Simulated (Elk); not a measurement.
# Magnetic state of Co3Sn2S2 from several starts

A self-consistent run ends on one state, which hangs on the start. Several orders of Co3Sn2S2 are started in Elk and their energies compared.

Main program and level: Elk 11.2.3 (patched build); PBE; all-electron APW+lo, Dirac cores, scalar-relativistic bands.

## (1) The structure

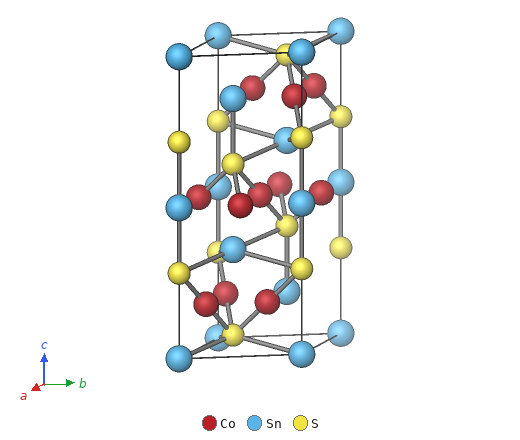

The cell as given, slightly off an axis (cobalt red, tin blue, sulfur yellow). This picture shows the conventional cell, with its axes. Bonds to atoms that aren't drawn are left out. Some periodic images of atoms are drawn too.

Structure file:

```cif
data_structure
_symmetry_space_group_name_H-M 'P 1'
_symmetry_Int_Tables_number 1
_cell_length_a 5.3586
_cell_length_b 5.3586
_cell_length_c 5.3586
_cell_angle_alpha 59.985
_cell_angle_beta 59.985
_cell_angle_gamma 59.985
_cell_volume 108.77
loop_
_atom_site_label
_atom_site_type_symbol
_atom_site_fract_x
_atom_site_fract_y
_atom_site_fract_z
_atom_site_occupancy
Co1 Co 0.00000 0.00000 0.50000 1
Co2 Co 0.50000 0.00000 0.00000 1
Co3 Co 0.00000 0.50000 0.00000 1
Sn4 Sn 0.50000 0.50000 0.50000 1
Sn5 Sn 0.00000 0.00000 0.00000 1
S6 S 0.28300 0.28300 0.28300 1
S7 S 0.71700 0.71700 0.71700 1
```

## (2) Run 1 (ferro +++)

Parallel moments need no larger cell; this start tests for a ferromagnetic state only.

Moments are seeded by fields in the spheres (the last three columns under atoms), set against the wanted direction and reduced each loop.

Contents of elk.in:

```
tasks
  0

xctype
  20

rgkmax
  7.0

nempty
  8

swidth
  0.001837

reducebf
  0.5

epsengy
  1e-05

maxscl
  100

lmaxi
  3

spinpol
  .true.

sppath
  './'

avec
  5.06199992140 2.92254701721 8.26906357614
  -5.06199992140 2.92254701721 8.26906357614
  0.00000000000 -5.84509403461 8.26906357614

atoms
  3
  'Co.in'
  3
  0.0000000000 0.0000000000 0.5000000000   0.000000 0.000000 -0.100000
  0.5000000000 0.0000000000 0.0000000000   0.000000 0.000000 -0.100000
  0.0000000000 0.5000000000 0.0000000000   0.000000 0.000000 -0.100000
  'Sn.in'
  2
  0.5000000000 0.5000000000 0.5000000000   0.000000 0.000000 0.000000
  0.0000000000 0.0000000000 0.0000000000   0.000000 0.000000 0.000000
  'S.in'
  2
  0.2830000000 0.2830000000 0.2830000000   0.000000 0.000000 0.000000
  0.7170000000 0.7170000000 0.7170000000   0.000000 0.000000 0.000000

ngridk
  8 8 8
```

On the command line:

```sh
$ OMP_NUM_THREADS=4 elk
```

Numbers of over 12 decimals in the logs are rounded to 6 here.

Output:

```text
Warning(init1): few empty states an atom for a second variation :    8.000000000
 they are its basis, with spin, DFT+U, afieldc (12 by default), in Hartree-Fock and RDMFT; 30 and more for pressures
Warning(gndstate): core states of species 1 leak from the muffin-tin :   0.2039406400E-02
Warning(gndstate): core states of species 3 leak from the muffin-tin :   0.3942885842E-03

--- INFO.OUT ---
┌─────────────────────────┐
│ Elk code version 11.2.3 │
└─────────────────────────┘

All units are atomic (Hartree, Bohr, etc.)

┌─────────────────────────────────────────────────┐
│ Ground-state run starting from atomic densities │
└─────────────────────────────────────────────────┘

Lattice vectors :
   5.061999921       2.922547017       8.269063576
  -5.061999921       2.922547017       8.269063576
   0.000000000      -5.845094035       8.269063576

Reciprocal lattice vectors :
  0.6206228175      0.3583167508      0.2532808078
 -0.6206228175      0.3583167508      0.2532808078
 -0.6451998655E-17 -0.7166335015      0.2532808078

Unit cell volume      :    733.9918238
Brillouin zone volume :   0.3379468346

Muffin-tin inner radius fraction :   0.1000000000E-01

Nuclei treated as point charges

Species : 1 (Co)
 parameters loaded from : Co.in
 name : cobalt
 nuclear charge    :   -27.00000000
 electronic charge :    27.00000000
 atomic mass :    107428.6517
 muffin-tin radius :    2.116839788
 number of radial points in muffin-tin :    993
 inner part over the whole radius :   0.9898381547E-02
 number on inner part of muffin-tin    :    698
 approximate nuclear radius :   0.7243775530E-04
 number of mesh points to nuclear radius :    336
 atomic positions (lattice), magnetic fields (Cartesian) :
  1 :   0.50000000  0.50000000  0.00000000    0.00000000  0.00000000 -0.10000000
  2 :   0.00000000  0.50000000  0.50000000    0.00000000  0.00000000 -0.10000000
  3 :   0.50000000  0.00000000  0.50000000    0.00000000  0.00000000 -0.10000000

Species : 2 (Sn)
 parameters loaded from : Sn.in
 name : tin
 nuclear charge    :   -50.00000000
 electronic charge :    50.00000000
 atomic mass :    216395.0922
 muffin-tin radius :    2.600000000
 number of radial points in muffin-tin :   1193
 inner part over the whole radius :   0.9914297220E-02
 number on inner part of muffin-tin    :    850
 approximate nuclear radius :   0.8828114845E-04
 number of mesh points to nuclear radius :    428
 atomic positions (lattice), magnetic fields (Cartesian) :
  1 :   0.00000000  0.00000000  0.00000000    0.00000000  0.00000000  0.00000000
  2 :   0.50000000  0.50000000  0.50000000    0.00000000  0.00000000  0.00000000

Species : 3 (S)
 parameters loaded from : S.in
 name : sulphur
 nuclear charge    :   -16.00000000
 electronic charge :    16.00000000
 atomic mass :    58450.91931
 muffin-tin radius :    1.940436472
 number of radial points in muffin-tin :    793
 inner part over the whole radius :   0.9886335955E-02
 number on inner part of muffin-tin    :    552
 approximate nuclear radius :   0.6195814986E-04
 number of mesh points to nuclear radius :    253
 atomic positions (lattice), magnetic fields (Cartesian) :
  1 :  -0.21700000 -0.21700000 -0.21700000    0.00000000  0.00000000  0.00000000
  2 :   0.21700000  0.21700000  0.21700000    0.00000000  0.00000000  0.00000000

Total number of atoms per unit cell :    7
Total muffin-tin volume :    327.6529152
 ratio of muffin-tin to unit cell volume :   0.4463985900

Spin treatment :
 spin-polarised
 global magnetic field (Cartesian) :    0.000000000       0.000000000       0.000000000
 collinear magnetisation in z-direction

Number of Bravais lattice symmetries :   12
Number of crystal symmetries         :   12
Crystal has inversion symmetry
Real symmetric eigensolver will be used

k-point grid :      8     8     8
k-point offset :    0.000000000       0.000000000       0.000000000
k-point set is reduced with full crystal symmetry group
Total number of k-points :       65

Muffin-tin radius times maximum |G+k| :    7.000000000
 using average radius
Maximum |G+k| for APW functions       :    3.175345362
Maximum (1/2)|G+k|²                   :    5.041409085
Maximum |G| for potential and density :    12.00000000
Constant for pseudocharge density :    8
 order of it for each species :   15  15  15
 order of it for pair densities of each species (exact exchange by exxq0 0: 15) :    9  14   6
Radial integration step length :    1

G-vector grid sizes :     40    40    40
Number of G-vectors :    21559

Maximum angular momentum used for
 APW functions            :    8
 outer part of muffin-tin :    6
 inner part of muffin-tin :    3

Total nuclear charge    :   -213.0000000
Total core charge       :    116.0000000
Total valence charge    :    97.00000000
Total excess charge     :    0.000000000
Total electronic charge :    213.0000000

Effective Wigner radius, rₛ :   0.9370030470

Number of empty states         :     56
Total number of valence states :    210
Total number of core states    :    116

Third-order local-orbitals added for an l without core states : T
Total number of local-orbitals :    110

Exchange-correlation functional :     20     0     0
 Perdew-Burke-Ernzerhof, Phys. Rev. Lett. 77, 3865 (1996)
 gradient requirement :    1
 generalised gradient approximation (GGA)

Smearing type :    3
 Fermi-Dirac
Smearing width :   0.1837000000E-02
Effective electronic temperature (K) :    580.0787206

Mixing type :    3
 Broyden mixing, J. Phys. A: Math. Gen. 17, L317 (1984)

Kohn-Sham potential initialised from atomic data

┌──────────────────────────────┐
│ Self-consistent loop started │
└──────────────────────────────┘

┌─────────────────┐
│ Loop number : 1 │
└─────────────────┘

Energies :
 Fermi                       :     0.163778
 sum of occupied eigenvalues :     -10329.359033740
 electron kinetic            :      18065.568876835
 core electron kinetic       :      17149.395044987
 Coulomb                     :     -34840.848773584
 Coulomb potential           :     -27611.971534569
 nuclear-nuclear             :     -2115.6834722652
 electron-nuclear            :     -37894.620959583
 Hartree                     :      5169.4556582639
 Madelung                    :     -21034.863006300
 xc potential                :     -782.78556773338
 xc effective B-field        :    -0.67251975017152E-01
 external B-field            :      0.000000
 exchange                    :     -552.47444829626
 correlation                 :     -10.576330219385
 electron entropic           :    -0.13749907184782E-02
 total energy                :     -17338.332050255
 (external B-field energy excluded from total)

Density of states at Fermi energy :    123.0686192
[...]
xc effective B-field        :    -0.70267324782934E-01
 external B-field            :      0.000000
 exchange                    :     -552.32509480295
 correlation                 :     -10.575099002952
 electron entropic           :    -0.14908496385297E-02
 total energy                :     -17333.519693349
 (external B-field energy excluded from total)

Density of states at Fermi energy :    133.0229086
 (states/Hartree/unit cell)

Estimated indirect band gap :   0.2620004111E-03
 from k-point 2 to k-point 56
Estimated direct band gap   :   0.1829788944E-02
 at k-point 64

Charges :
 core                        :    116.0000000
 valence                     :    97.00000000
 interstitial                :    11.40170044
 muffin-tins (core leakage)
  species : 1 (Co)
   atom 1                    :    26.33260908     (  0.2037295446E-02)
   atom 2                    :    26.33260908     (  0.2037295446E-02)
   atom 3                    :    26.33260908     (  0.2037295446E-02)
  species : 2 (Sn)
   atom 1                    :    47.73613859     (  0.6959129190E-04)
   atom 2                    :    47.67453826     (  0.6943570054E-04)
  species : 3 (S)
   atom 1                    :    13.59489773     (  0.3998070594E-03)
   atom 2                    :    13.59489773     (  0.3998070594E-03)
 total in muffin-tins        :    201.5982996
 total calculated charge     :    212.9915992
 total charge                :    213.0000000
 error                       :   0.8400760724E-02

Moments :
 interstitial                :  -0.3614361580
 muffin-tins
  species : 1 (Co)
   atom 1                    :   0.9786321703
   atom 2                    :   0.9786321703
   atom 3                    :   0.9786321703
  species : 2 (Sn)
   atom 1                    :  -0.7106898740E-01
   atom 2                    :  -0.8009463828E-01
  species : 3 (S)
   atom 1                    :  -0.2636521611E-01
   atom 2                    :  -0.2636521611E-01
 total in muffin-tins        :    2.732002453
 total moment                :    2.370566295

RMS change in Kohn-Sham potential (target) :    3.966876110     (  0.1000000000E-05)
Absolute change in total energy (target)   :    4.812356907     (  0.1000000000E-04)

[... loops 3 to 20 left out ...]

┌──────────────────┐
│ Loop number : 21 │
└──────────────────┘

Energies :
 Fermi                       :     0.328043
 sum of occupied eigenvalues :     -10304.485365734
 electron kinetic            :      18054.383931974
 core electron kinetic       :      17148.865815242
 Coulomb                     :     -34830.075425996
 Coulomb potential           :     -27628.045782282
 nuclear-nuclear             :     -2115.6834722652
 electron-nuclear            :     -37856.193714262
 Hartree                     :      5141.8017605312
 Madelung                    :     -21016.052534855
 xc potential                :     -730.81244692115
 xc effective B-field        :    -0.11068530016696E-01
 external B-field            :      0.000000
 exchange                    :     -550.77874556471
 correlation                 :     -10.567145125710
 electron entropic           :    -0.89810643210233E-03
 total energy                :     -17337.038282818
 (external B-field energy excluded from total)

Density of states at Fermi energy :    76.20793537
 (states/Hartree/unit cell)

Estimated indirect band gap :   0.6028468242E-03
 from k-point 27 to k-point 2
Estimated direct band gap   :   0.3227211165E-02
 at k-point 51

Charges :
 core                        :    116.0000000
 valence                     :    97.00000000
 interstitial                :    12.19299393
 muffin-tins (core leakage)
  species : 1 (Co)
   atom 1                    :    25.65932690     (  0.2039406403E-02)
   atom 2                    :    25.65932690     (  0.2039406403E-02)
   atom 3                    :    25.65932690     (  0.2039406403E-02)
  species : 2 (Sn)
   atom 1                    :    48.18774693     (  0.6627854439E-04)
   atom 2                    :    48.15567596     (  0.6604661585E-04)
  species : 3 (S)
   atom 1                    :    13.74280123     (  0.3942885904E-03)
   atom 2                    :    13.74280123     (  0.3942885904E-03)
 total in muffin-tins        :    200.8070061
 total calculated charge     :    212.9917660
 total charge                :    213.0000000
 error                       :   0.8234040548E-02

Moments :
 interstitial                :  -0.4475334410E-01
 muffin-tins
  species : 1 (Co)
   atom 1                    :   0.3391454900
   atom 2                    :   0.3391454900
   atom 3                    :   0.3391454900
  species : 2 (Sn)
   atom 1                    :  -0.1165639616E-01
   atom 2                    :  -0.1759918581E-01
  species : 3 (S)
   atom 1                    :   0.7927789550E-02
   atom 2                    :   0.7927789550E-02
 total in muffin-tins        :    1.004036467
 total moment                :   0.9592831231

RMS change in Kohn-Sham potential (target) :   0.4641705422E-07 (  0.1000000000E-05)
Absolute change in total energy (target)   :   0.2866607247E-05 (  0.1000000000E-04)

Convergence targets achieved

┌──────────────────┐
│ Loop number : 22 │
└──────────────────┘

Energies :
 Fermi                       :     0.328043
 sum of occupied eigenvalues :     -10304.485365879
 electron kinetic            :      18054.383931576
 core electron kinetic       :      17148.865815148
 Coulomb                     :     -34830.075424267
 Coulomb potential           :     -27628.045781789
 nuclear-nuclear             :     -2115.6834722652
 electron-nuclear            :     -37856.193711288
 Hartree                     :      5141.8017592859
 Madelung                    :     -21016.052533373
 xc potential                :     -730.81244727182
 xc effective B-field        :    -0.11068434327111E-01
 external B-field            :      0.000000
 exchange                    :     -550.77874545443
 correlation                 :     -10.567145128434
 electron entropic           :    -0.89811325771010E-03
 total energy                :     -17337.038281387
 (external B-field energy excluded from total)

Density of states at Fermi energy :    76.20851869
 (states/Hartree/unit cell)

Estimated indirect band gap :   0.6028301583E-03
 from k-point 27 to k-point 2
Estimated direct band gap   :   0.3227196474E-02
 at k-point 51

Charges :
 core                        :    116.0000000
 valence                     :    97.00000000
 interstitial                :    12.19299389
 muffin-tins (core leakage)
  species : 1 (Co)
   atom 1                    :    25.65932687     (  0.2039406400E-02)
   atom 2                    :    25.65932687     (  0.2039406400E-02)
   atom 3                    :    25.65932687     (  0.2039406400E-02)
  species : 2 (Sn)
   atom 1                    :    48.18774697     (  0.6627854463E-04)
   atom 2                    :    48.15567599     (  0.6604661555E-04)
  species : 3 (S)
   atom 1                    :    13.74280126     (  0.3942885842E-03)
   atom 2                    :    13.74280126     (  0.3942885842E-03)
 total in muffin-tins        :    200.8070061
 total calculated charge     :    212.9917660
 total charge                :    213.0000000
 error                       :   0.8234040476E-02

Moments :
 interstitial                :  -0.4475229230E-01
 muffin-tins
  species : 1 (Co)
   atom 1                    :   0.3391441051
   atom 2                    :   0.3391441051
   atom 3                    :   0.3391441051
  species : 2 (Sn)
   atom 1                    :  -0.1165609704E-01
   atom 2                    :  -0.1759881147E-01
  species : 3 (S)
   atom 1                    :   0.7927929641E-02
   atom 2                    :   0.7927929641E-02
 total in muffin-tins        :    1.004033266
 total moment                :   0.9592809738

┌──────────────────────────────┐
│ Self-consistent loop stopped │
└──────────────────────────────┘

Warning : core states of species 1 leak from the muffin-tin :   0.2039406400E-02

Warning : core states of species 3 leak from the muffin-tin :   0.3942885842E-03

Wrote STATE.OUT
```

It took 14 min on 4 threads of Arm Neoverse V2, shared host; peak memory 0.72 GiB.

Spin moment in the muffin-tin sphere by atom:

```tsv
atom	spin moment in the muffin-tin sphere (μB)
Co1	0.339
Co2	0.339
Co3	0.339
Sn4	-0.012
Sn5	-0.018
S6	0.008
S7	0.008
```

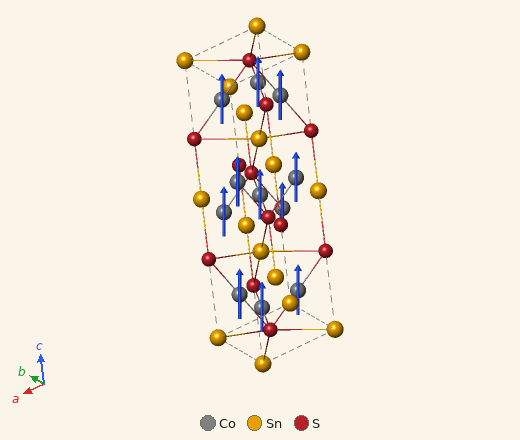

Spin moment in the muffin-tin sphere as arrows, the longest 0.339 μB. Up and down stand for the sign. Arrows give size and sign along the axis of quantisation, drawn up and down the page. Bonds to atoms that aren't drawn are left out. Some periodic images of atoms are drawn too.

Read from the output:

- density of states at the Fermi level: 2.801 states/eV/cell
- moment between the spheres: -0.04475 μB
- magnetization: 0.9593 μB
- final state: ferromagnetic

After 22 cycles the largest moment stands at 0.339 μB.

(Part 1 of 2 ends here.)

[Logs and program files are shortened in this print: banners, set-up blocks, solver, clock and traceback lines can be left out without a mark of their own.]

[Logs are printed without paths, hosts, clocks, repeated set-up lines and the standing remarks that a program may print on its own settings, such as how far it seeks lower states.]

[Hosts, paths, dates, database ids (printed as entryN), source tags and the programs' standing remarks are cut or masked in the printed files.]

[Where a cell is said to come from a database of computed structures, the database is the Materials Project.]
